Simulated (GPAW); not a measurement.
# Monolayer T-HfS2, strain -4 %: surface electronic structure

Wanted: the bands by layer, the work function or ionisation potential, and valence spectra of monolayer T-HfS2, strain -4 %. Spin–orbit coupling is left out of the bands unless a step names it.

Main program and level: GPAW 26.7.0; DFT, PBEsol, PAW datasets of GPAW, plane waves, scalar-relativistic.

## 1. The structure

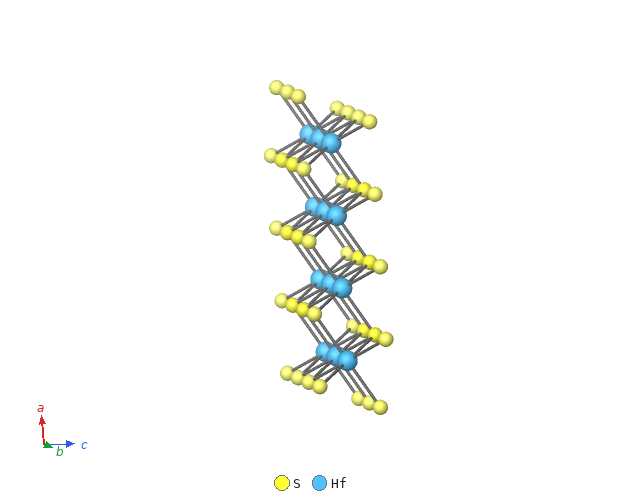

Start, viewed from the side, with the c axis across the page; sulfur yellow, hafnium blue. 3×2×1 cells are drawn. Some periodic images of atoms are drawn too.

The cell holds 3 atoms: 2 S and 1 Hf. Its edges and angles: a = 3.494 Å, b = 3.494 Å, c = 17.859 Å, α = 90.0°, β = 90.0°, γ = 120.0°. It derives from HfS2. How the cell was made: sheets cut from a layered crystal; 1 sheet; biaxial strain (%): -4. Regions: L1, 1 atom (1 S); L2, 1 atom (1 Hf); L3, 1 atom (1 S). Vacuum lies along c.

Structure file:

```xyz
3
Lattice="3.4941 0.0000 0.0000 -1.7470 3.0260 0.0000 0.0000 0.0000 17.8588" Properties=species:S:1:pos:R:3
S     0.0000    2.0173   10.3588
Hf    0.0000    0.0000    8.9294
S     1.7470    1.0087    7.5000
```

## 2. Relaxation

Levels and vacuum steps follow bond lengths, so the atoms are relaxed first.

Contents of run.py:

```python
import json
import numpy as np
from ase import Atoms
from ase.parallel import paropen
from gpaw import GPAW, PW, FermiDirac, Mixer, MixerDif, setup_paths
from ase.constraints import FixAtoms
from ase.optimize import BFGS

setup_paths.insert(0, '.')
atoms = Atoms(['S', 'Hf', 'S'],
              cell=[[3.494078, 0.0, 0.0], [-1.747039, 3.02596, 0.0], [0.0, 0.0, 17.858806]],
              scaled_positions=[[0.333333, 0.666667, 0.580039], [0.0, 0.0, 0.5], [0.666667, 0.333333, 0.419961]],
              pbc=(True, True, True))
params = dict(mode=PW(420),
              xc='PBEsol',
              kpts={'size': (6, 6, 1), 'gamma': True},
              occupations=FermiDirac(0.02),
              nbands=-8,
              maxiter=200,
              txt='gs.txt',
              mixer=Mixer(0.05, 8, 80))
atoms.calc = calc = GPAW(**params)
opt = BFGS(atoms, trajectory='relax.traj', logfile='relax.log')
done = opt.run(fmax=0.03, steps=45)
atoms.get_potential_energy()
ef = calc.get_fermi_level()
nk, ns = len(calc.get_ibz_k_points()), calc.get_number_of_spins()
out = dict(free=atoms.get_potential_energy(force_consistent=True), ef=ef, nel=calc.get_number_of_electrons(), cell=atoms.cell[:], frac=atoms.get_scaled_positions(wrap=False),
           eig=[[calc.get_eigenvalues(k, s) for k in range(nk)] for s in range(ns)], forces=atoms.get_forces(apply_constraint=False), done=bool(done))
out['v'] = calc.get_electrostatic_potential().mean(axis=(0, 1))
with paropen('out.json', 'w') as f:
    json.dump(out, f, default=lambda a: a.tolist())
```

Command:

```console
$ gpaw-setup -f PBEsol S > setup.log
$ gpaw-setup -f PBEsol Hf > setup.log
$ OMP_NUM_THREADS=1 mpirun -n 2 gpaw python run.py > run.log
```

Numbers of over 12 decimals in the logs are rounded to 6 here.

Output:

```text
__  _  _
 | _ |_)|_||  |
 |__||  | ||/\| - 26.7.0

units:  Angstrom and eV
cores:  2
OpenMP: True

Versions:

Paths:
        _gpaw.cpython-312-x86_64-linux-gnu.so

Git-hashes:

OMP_NUM_THREADS: 1

Environment variables:
  GPAW_CPUPY:          False
  GPAW_DEBUG:          False
  GPAW_MPI_BACKEND:    cgpaw
  GPAW_MPI_OPTIONS:    None
  GPAW_NO_C_EXTENSION: False
  GPAW_NO_GPU_MPI:     False
  GPAW_TRACE:          False
  GPAW_USE_GPUS:       False

Input parameters:
  mode=PW(ecut=420.0),
  kpts=MonkhorstPack(size=(6, 6, 1), gamma=True),
  maxiter=200,
  mixer=Pulay(name='pulay', nmaxold=8, beta=0.05, weight=80, sigma=0.015, g_ss=None),
  nbands=-8,
  occupations=Occupations(name='fermi-dirac', width=0.02, fixmagmom=False),
  xc=XC(name='PBEsol')

Diagonalizing LCAO Hamiltonian
Converting LCAO to pw mode

         S

       Hf
            S

Atoms  # Å, Bohr magnetons
|   | symbol |         x |        y |         z |    initial magnetic moments |
|---|--------|-----------|----------|-----------|-----------------------------|
| 0 |      S | -0.000002 | 2.017308 | 10.358804 | ( 0.0000,  0.0000,  0.0000) |
| 1 |     Hf |  0.000000 | 0.000000 |  8.929403 | ( 0.0000,  0.0000,  0.0000) |
| 2 |      S |  1.747041 | 1.008652 |  7.500002 | ( 0.0000,  0.0000,  0.0000) |

Unit cell  # Å
| periodic |         x |        y |         z |   lengths |     angles |
|----------|-----------|----------|-----------|-----------|------------|
|      yes |  3.494078 | 0.000000 |  0.000000 |  3.494078 |  90.000000 |
|      yes | -1.747039 | 3.025960 |  0.000000 |  3.494078 |  90.000000 |
|      yes |  0.000000 | 0.000000 | 17.858806 | 17.858806 | 120.000003 |

Number of symmetries: 2
Symmetry operations  # r_c * U_cc + t_c -> r_c
|   | kind |            matrix            |
|---|------|------------------------------|
| 0 |  E   |  1, 0, 0,  0, 1, 0,  0, 0, 1 |
| 1 |  i   | -1, 0, 0,  0,-1, 0,  0, 0,-1 |

BZ-sampling:
  Number of BZ points: 36
  Number of IBZ points: 20

  Monkhorst-Pack size: [6, 6, 1]
  Monkhorst-Pack shift: [0.083333, 0.083333, 0.0]

K-points  # in reciprocal-cell coordinates
|     |                                coordinates |     weight |
|-----|--------------------------------------------|------------|
|   0 | (  0.00000000,   0.00000000,   0.00000000) | 0.02777778 |
|   1 | (  0.00000000,   0.16666667,   0.00000000) | 0.05555556 |
|   2 | (  0.00000000,   0.33333333,   0.00000000) | 0.05555556 |
|   3 | (  0.00000000,   0.50000000,   0.00000000) | 0.02777778 |
|   4 | (  0.16666667,  -0.33333333,   0.00000000) | 0.05555556 |
|   5 | (  0.16666667,  -0.16666667,   0.00000000) | 0.05555556 |
|   6 | (  0.16666667,   0.00000000,   0.00000000) | 0.05555556 |
|   7 | (  0.16666667,   0.16666667,   0.00000000) | 0.05555556 |
|   8 | (  0.16666667,   0.33333333,   0.00000000) | 0.05555556 |
|   9 | (  0.16666667,   0.50000000,   0.00000000) | 0.05555556 |
| ... |                                            |            |
|  19 | (  0.50000000,   0.50000000,   0.00000000) | 0.02777778 |

Plane wave coefficients: 3701
Cutoff: 420.0 eV

Spin-components: 1 (collinear spins)
Bands:           20
Projectors:      16
Spin-degeneracy: 2
Datatype:        complex128

  Storage: CPU
  Wave functions: 23_609_600 bytes (11_804_800 per core)
  Projectors: 27_151_040 bytes (13_575_520 per core)

Parallelization:
  kpt:    2
  domain: 1
  band:   1

Density:
  Valence electrons: 24.0
  Components: 1
  Grid points: [18 18 90]
  Charge: 0.0  # |e|

Potential:
  Grid points: [18 18 90]

species:
  S:
    name:    Sulfur
    Z:       16.0
    valence: 6
    core:    10
    charge:  0.0  # [|e|]
    compensation charges:
      type: gauss
      rc: 0.24  # [Å]
      lmax: 2
    cutoffs:
      filter: 1.77  # [Å]
      core: 1.66  # [Å]
    projectors
    | kind |    occ | energy [eV] | rcut [Å] |
    |------|--------|-------------|----------|
    |   3s |  2.000 |     -17.192 |    0.974 |
    |   3p |  4.000 |      -6.978 |    0.979 |
    |    s |        |      10.020 |    0.974 |
    |    p |        |      20.234 |    0.979 |
    |    d |        |       0.000 |    0.900 |

    Using partial waves for S as LCAO basis

  Hf:
    name:    Hafnium
    Z:       72.0
    valence: 12
    core:    60
    charge:  0.0  # [|e|]
    compensation charges:
      type: gauss
      rc: 0.41  # [Å]
      lmax: 2
    cutoffs:
      filter: 2.36  # [Å]
      core: 4.02  # [Å]
    projectors
    | kind |    occ | energy [eV] | rcut [Å] |
    |------|--------|-------------|----------|
    |   5s |  2.000 |     -66.855 |    1.397 |
    |   6s |  2.000 |      -5.120 |    1.397 |
    |   5p |  6.000 |     -35.615 |    1.307 |
    |   6p |  0.000 |      -1.375 |    1.307 |
    |   5d |  2.000 |      -2.724 |    1.334 |
    |    d |        |      24.487 |    1.334 |

    Using partial waves for Hf as LCAO basis

Reference energy: -431442.773977  # eV

eigensolver:
  PPCG
  Converge bands: occupied
  niter=2

density mixing:
  Pulay-Mixer
  Linear mixing parameters: 0.05
  Old densities: 8
  Fourier metric: weight=80, sigma=0.015

occupation numbers:
  Fermi-Dirac:
    width: 0.0200  # eV

poisson solver:
  ecut: 3360.0  # eV

xc functional:
  name: PBEsol with 2 nearest neighbor stencil

Initialization done in: 2.619 s

convergence criteria:
- Maximum [total energy] change in last 3 cyles: 0.0005 eV / valence electron
- Maximum integral of absolute [dens]ity change: 0.0001 electrons / valence electron
- Maximum integral of absolute [eigenst]ate change: 4e-08 eV^2 / valence electron
maximum number of iterations: 200

SCF iterations
|iter     |     time |      energy | eigst |  dens |
|---------|----------|-------------|-------|-------|
|iter:   1|          |  -22.042577 | +0.06 |       |
|iter:   2|          |  -21.924013 | -1.49 | -1.05 |
|iter:   3|          |  -21.390214 | -1.29 | -1.10 |
|iter:   4|          |  -21.367081 | -2.21 | -1.45 |
|iter:   5|          |  -21.364015 | -2.29 | -1.55 |
|iter:   6|          |  -21.380218 | -2.56 | -1.77 |
|iter:   7|          |  -21.366449 | -2.77 | -1.92 |
|iter:   8|          |  -21.366490 | -4.17 | -2.80 |
|iter:   9|          |  -21.366333c| -4.20 | -2.86 |
|iter:  10|          |  -21.366327c| -5.14 | -3.35 |
|iter:  11|          |  -21.366328c| -5.79 | -3.70 |
|iter:  12|          |  -21.366327c| -6.08 | -3.91 |
|iter:  13|          |  -21.366327c| -6.78 | -4.54c|
|iter:  14|          |  -21.366327c| -7.19 | -4.62c|
|iter:  15|          |  -21.366327c| -7.55c| -4.98c|

Converged in 15 steps
SCF loop duration: 17.088 s (1.139 s/step)
[...]
|iter:  10|          |  -21.388137c| -8.03c| -4.25c|

Converged in 10 steps
SCF loop duration: 11.414 s (1.141 s/step)
Energy contributions relative to reference atoms: (reference = -431442.773977)

Energy contributions:
  Kinetic:          34.084507
  Coulomb:         -34.193011
  Zero:             -0.350062
  External:          0.000000
  Xc:              -20.929571
  Entropy:          -0.000000
  Spinorbit:         0.000000
  ----------------------------
  Free energy:     -21.388137
  Extrapolated:    -21.388137

dipole moment: (-6.345031, -10.989916, 0.000100)  # |e|*Ang

Fermi level: -1.661
Eigenvalues  # (at kpt = [0.000, 0.000, 0.000])
| band index |      eig [eV] | occ [0-2] |
|------------|---------------|-----------|
[...]
|        ... |               |           |
[...]
Gap: 0.852 eV
Transition (v -> c):
  (s=0, k=0, n=11, [0.00, 0.00, 0.00]) -> (s=0, k=19, n=12, [0.50, 0.50, 0.00])
Direct/indirect transitions are different
Direct gap: 1.895 eV
Transition at: (s=0, k=0, n=11, [0.00, 0.00, 0.00])

Forces  # eV/Ang
|        x |        y |        z |
|----------|----------|----------|
|  0.00001 |  0.00002 |  0.71208 |  # S    0
|  0.00000 |  0.00000 |  0.00000 |  # Hf   1
| -0.00001 | -0.00002 | -0.71208 |  # S    2

Force computation time: 0.109  # s

         S

       Hf
            S

Atoms  # Å, Bohr magnetons
|   | symbol |         x |         y |         z |    initial magnetic moments |
|---|--------|-----------|-----------|-----------|-----------------------------|
| 0 |      S | -0.000001 |  2.017309 | 10.416505 | ( 0.0000,  0.0000,  0.0000) |
| 1 |     Hf | -0.000000 | -0.000000 |  8.929403 | ( 0.0000,  0.0000,  0.0000) |
| 2 |      S |  1.747040 |  1.008651 |  7.442301 | ( 0.0000,  0.0000,  0.0000) |

Unit cell  # Å
| periodic |         x |        y |         z |   lengths |     angles |
|----------|-----------|----------|-----------|-----------|------------|
|      yes |  3.494078 | 0.000000 |  0.000000 |  3.494078 |  90.000000 |
|      yes | -1.747039 | 3.025960 |  0.000000 |  3.494078 |  90.000000 |
|      yes |  0.000000 | 0.000000 | 17.858806 | 17.858806 | 120.000003 |

Initialization done in: 0.274 s

convergence criteria:
- Maximum [total energy] change in last 3 cyles: 0.0005 eV / valence electron
- Maximum integral of absolute [dens]ity change: 0.0001 electrons / valence electron
- Maximum integral of absolute [eigenst]ate change: 4e-08 eV^2 / valence electron
maximum number of iterations: 200

SCF iterations
|iter     |     time |      energy | eigst |  dens |
|---------|----------|-------------|-------|-------|
|iter:   1|          |  -21.578006 | -1.59 |       |
|iter:   2|          |  -21.540884 | -3.47 | -1.72 |
|iter:   3|          |  -21.457109 | -2.24 | -1.81 |
|iter:   4|          |  -21.444242 | -3.37 | -2.17 |
|iter:   5|          |  -21.428290 | -2.84 | -2.42 |
|iter:   6|          |  -21.428415 | -2.89 | -2.38 |
|iter:   7|          |  -21.425143c| -3.53 | -2.41 |
|iter:   8|          |  -21.425065c| -4.47 | -2.96 |
|iter:   9|          |  -21.425071c| -5.37 | -3.45 |
|iter:  10|          |  -21.425064c| -6.34 | -3.61 |
|iter:  11|          |  -21.425061c| -6.32 | -3.82 |
|iter:  12|          |  -21.425061c| -7.11 | -4.45c|
|iter:  13|          |  -21.425061c| -7.62c| -4.43c|

Converged in 13 steps
SCF loop duration: 14.836 s (1.141 s/step)
Energy contributions relative to reference atoms: (reference = -431442.773977)

Energy contributions:
  Kinetic:          28.449012
  Coulomb:         -29.529115
  Zero:             -0.347084
  External:          0.000000
  Xc:              -19.997875
  Entropy:          -0.000000
  Spinorbit:         0.000000
  ----------------------------
  Free energy:     -21.425061
  Extrapolated:    -21.425061

dipole moment: (-6.347620, -10.994399, -0.000062)  # |e|*Ang

Fermi level: -1.677
Eigenvalues  # (at kpt = [0.000, 0.000, 0.000])
| band index |      eig [eV] | occ [0-2] |
|------------|---------------|-----------|
[...]
|        ... |               |           |
[...]
Gap: 0.712 eV
Transition (v -> c):
  (s=0, k=0, n=11, [0.00, 0.00, 0.00]) -> (s=0, k=19, n=12, [0.50, 0.50, 0.00])
Direct/indirect transitions are different
Direct gap: 1.805 eV
Transition at: (s=0, k=19, n=11, [0.50, 0.50, 0.00])

Forces  # eV/Ang
|        x |        y |        z |
|----------|----------|----------|
|  0.00000 |  0.00001 |  0.10303 |  # S    0
|  0.00000 |  0.00000 |  0.00000 |  # Hf   1
| -0.00000 | -0.00001 | -0.10303 |  # S    2

Force computation time: 0.088  # s

         S

       Hf
            S

Atoms  # Å, Bohr magnetons
|   | symbol |         x |         y |         z |    initial magnetic moments |
|---|--------|-----------|-----------|-----------|-----------------------------|
| 0 |      S | -0.000001 |  2.017310 | 10.424035 | ( 0.0000,  0.0000,  0.0000) |
| 1 |     Hf | -0.000000 | -0.000000 |  8.929403 | ( 0.0000,  0.0000,  0.0000) |
| 2 |      S |  1.747040 |  1.008650 |  7.434771 | ( 0.0000,  0.0000,  0.0000) |

Unit cell  # Å
| periodic |         x |        y |         z |   lengths |     angles |
|----------|-----------|----------|-----------|-----------|------------|
|      yes |  3.494078 | 0.000000 |  0.000000 |  3.494078 |  90.000000 |
|      yes | -1.747039 | 3.025960 |  0.000000 |  3.494078 |  90.000000 |
|      yes |  0.000000 | 0.000000 | 17.858806 | 17.858806 | 120.000003 |

Initialization done in: 0.282 s

convergence criteria:
- Maximum [total energy] change in last 3 cyles: 0.0005 eV / valence electron
- Maximum integral of absolute [dens]ity change: 0.0001 electrons / valence electron
- Maximum integral of absolute [eigenst]ate change: 4e-08 eV^2 / valence electron
maximum number of iterations: 200

SCF iterations
|iter     |     time |      energy | eigst |  dens |
|---------|----------|-------------|-------|-------|
|iter:   1|          |  -21.430433c| -3.12 |       |
|iter:   2|          |  -21.429308c| -5.02 | -2.48 |
|iter:   3|          |  -21.426800c| -3.75 | -2.58 |
|iter:   4|          |  -21.426424c| -4.86 | -2.93 |
|iter:   5|          |  -21.425935c| -4.38 | -3.19 |
|iter:   6|          |  -21.425862c| -4.70 | -3.17 |
|iter:   7|          |  -21.425841c| -5.96 | -3.40 |
|iter:   8|          |  -21.425835c| -6.13 | -3.64 |
|iter:   9|          |  -21.425835c| -6.78 | -4.21c|
|iter:  10|          |  -21.425835c| -8.15c| -4.48c|

Converged in 10 steps
SCF loop duration: 11.850 s (1.185 s/step)
Energy contributions relative to reference atoms: (reference = -431442.773977)

Energy contributions:
  Kinetic:          27.507864
  Coulomb:         -28.745176
  Zero:             -0.346634
  External:          0.000000
  Xc:              -19.841889
  Entropy:          -0.000000
  Spinorbit:         0.000000
  ----------------------------
  Free energy:     -21.425835
  Extrapolated:    -21.425835

dipole moment: (-6.348059, -10.995159, -0.000014)  # |e|*Ang

Fermi level: -1.679
Eigenvalues  # (at kpt = [0.000, 0.000, 0.000])
| band index |      eig [eV] | occ [0-2] |
|------------|---------------|-----------|
[...]
|        ... |               |           |
[...]
|         12 |        -0.130 |     0.000 |
|         13 |        -0.130 |     0.000 |
|         14 |         0.308 |     0.000 |
|         15 |         3.238 |     0.000 |
|         16 |         3.526 |     0.000 |
|         17 |         3.526 |     0.000 |
|         18 |         3.744 |     0.000 |
|         19 |         4.133 |     0.000 |

Gap: 0.688 eV
Transition (v -> c):
  (s=0, k=0, n=11, [0.00, 0.00, 0.00]) -> (s=0, k=19, n=12, [0.50, 0.50, 0.00])
Direct/indirect transitions are different
Direct gap: 1.777 eV
Transition at: (s=0, k=19, n=11, [0.50, 0.50, 0.00])

Forces  # eV/Ang
|        x |        y |        z |
|----------|----------|----------|
|  0.00000 |  0.00001 | -0.00874 |  # S    0
|  0.00000 |  0.00000 |  0.00000 |  # Hf   1
| -0.00000 | -0.00001 |  0.00874 |  # S    2

Force computation time: 0.081  # s
```

Elapsed: 61 s, on 2 MPI ranks of Intel Xeon at 2.80GHz (Skylake/Cascade Lake), shared host.

Relaxation path:

| step | energy less that of the first step (eV) | largest force (eV/Å) |
| --- | --- | --- |
| 1 | 0.0000 | 0.9230 |
| 2 | -0.0218 | 0.7121 |
| 3 | -0.0587 | 0.1030 |
| 4 | -0.0595 | 0.0087 |

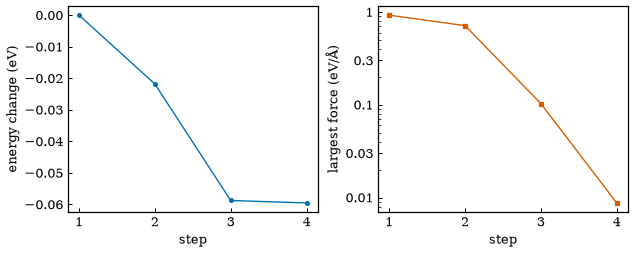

Energy and largest force along the relaxation.

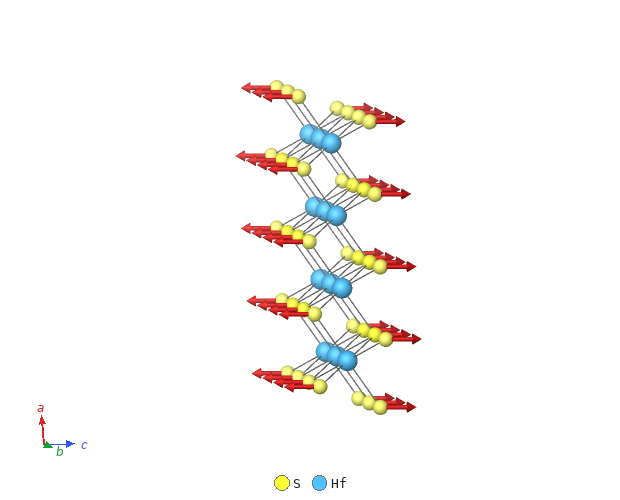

Displacements in the relaxation, exaggerated; the longest in the cell stands for 0.07 Å. 3×2×1 cells are drawn. Some periodic images of atoms are drawn too.

The atoms that moved most (Å):

| atom | dx | dy | dz | length |
| --- | --- | --- | --- | --- |
| S3 | 0.000 | 0.000 | -0.065 | 0.065 |
| S1 | 0.000 | 0.000 | 0.065 | 0.065 |

The relaxed structure:

```xyz
3
Lattice="3.4941 0.0000 0.0000 -1.7470 3.0260 0.0000 0.0000 0.0000 17.8588" Properties=species:S:1:pos:R:3
S     0.0000    2.0173   10.4240
Hf    0.0000    0.0000    8.9294
S     1.7470    1.0087    7.4348
```

A gap read on the k-mesh alone can miss the band edges.

This step gave:

* free energy: -21.43 eV
* Fermi energy: -1.679 eV
* gap on the k-mesh: 0.6884 eV
* ionisation potential, upper face: 6.037 eV
* upper vacuum level less the lowest empty level (Kohn–Sham affinity): 5.349 eV
* ionisation potential, lower face: 6.037 eV

The relaxation ends 20 meV an atom lower, with a reported largest force of 0.0087 eV/Å.

(Part 1 of 2 ends here.)

[Logs are printed without paths, hosts, clocks, repeated set-up lines and the standing remarks that a program may print on its own settings, such as how far it seeks lower states.]

[Hosts, paths, dates, database ids (printed as entryN), source tags and the programs' standing remarks are cut or masked in the printed files.]

[Maps of the electrostatic potential energy from the unnamed code leave out the sawtooth potential of an applied field or a dipole correction, so their vacuum need not be flat; work functions include it.]
